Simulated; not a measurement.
# PtSe2 (Sudovikovite, P-3m1): free strain along a against strain, fitted and tested on a withheld row

The database entry behind the starting cell has ideal inner coordinates that were not refined, so it need not match the best structure at ambient conditions.

System: PtSe2 (Sudovikovite, P-3m1), 2 Se and 1 Pt in the cell. From the study “PtSe2 (Sudovikovite, P-3m1) under uniaxial strain along c”.

Method: DFT PBE+D3(BJ), scalar-relativistic, plane waves, PAW; PAW set soft_1. Settings shared by all rows: cutoff 420 eV. Spin-orbit coupling is left out, which can matter for the heavy elements here. Only the zone centre was solved, so an instability at another wavevector cannot show here.

Stress is positive in compression; energies are extrapolated to zero smearing, and E0 is that at rest; the edges not held and the atoms are relaxed in each cell; all runs use 15×15×10 k points and Methfessel-Paxton smearing of 0.2 eV.

Computed values, one withheld:

| strain (%) | free strain along a (%) |
| --- | --- |
| -4 | 0.752 |
| -3 | 0.546 |
| -2 | 0.352 |
| -1 | ? |
| 0 | 0.000 |
| 1 | -0.158 |
| 2 | -0.308 |
| 3 | -0.450 |
| 4 | -0.583 |

Choose a law, fit it, and give the withheld free strain along a (strain = -1 %).

**Law.** A free edge answers a strain in proportion at first, so a cubic holds the ratio and its change. In symbols, y = c0 + c1 x + c2 x² + c3 x³, both in %, with free strain along a in %.

**Fit.** Least squares on 8 rows gives c0 = 8.6235e-4, c1 = -0.1645, c2 = 0.0052331 and c3 = -1.5093e-4.

| strain (%) | computed | fit | computed − fit |
| --- | --- | --- | --- |
| -4 | 0.752 | 0.7523 | -0.0003 |
| -3 | 0.546 | 0.5455 | 0.0005 |
| -2 | 0.352 | 0.3520 | 0.0000 |
| 0 | 0.000 | 0.0009 | -0.0009 |
| 1 | -0.158 | -0.1586 | 0.0006 |
| 2 | -0.308 | -0.3084 | 0.0004 |
| 3 | -0.450 | -0.4496 | -0.0004 |
| 4 | -0.583 | -0.5831 | 0.0001 |

At zero strain the ratio is −c1 = 0.165, the Poisson ratio for this pair of directions.

**Prediction.** At strain = -1 % the law predicts 0.1707 %. The computed value is 0.170 %, within one unit of its last digit of the prediction. The row lies between fitted rows, so this is an interpolation. The miss is of the size of the rounding of the printed values.

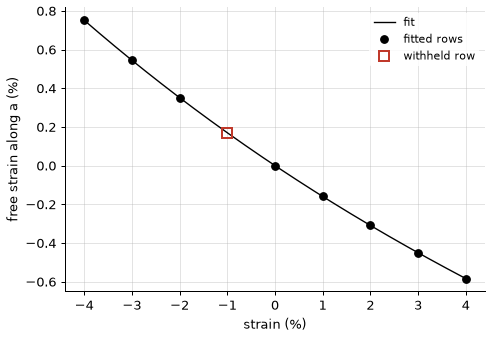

The rows, the fitted law and the withheld row.

Measured cost of this study's runs, whether or not they are used above (PBE+D3(BJ), PtSe2, 3 atoms, cutoff 420 eV), all on 4 threads of Intel Xeon at 2.50GHz (Skylake/Cascade Lake), shared host:

| run | k-mesh | runs | wall time |
| --- | --- | --- | --- |
| cell relaxation | 6×6×4 | 1 | 17 s |
| cell relaxation | 15×15×10 | 10 | 84 s to 3.2 min each |
| DFPT phonons | 15×15×10 | 9 | 4.8 to 6.5 min each |

[Hosts, paths, dates, database ids (printed as entryN), source tags and the programs' standing remarks are cut or masked in the printed files.]
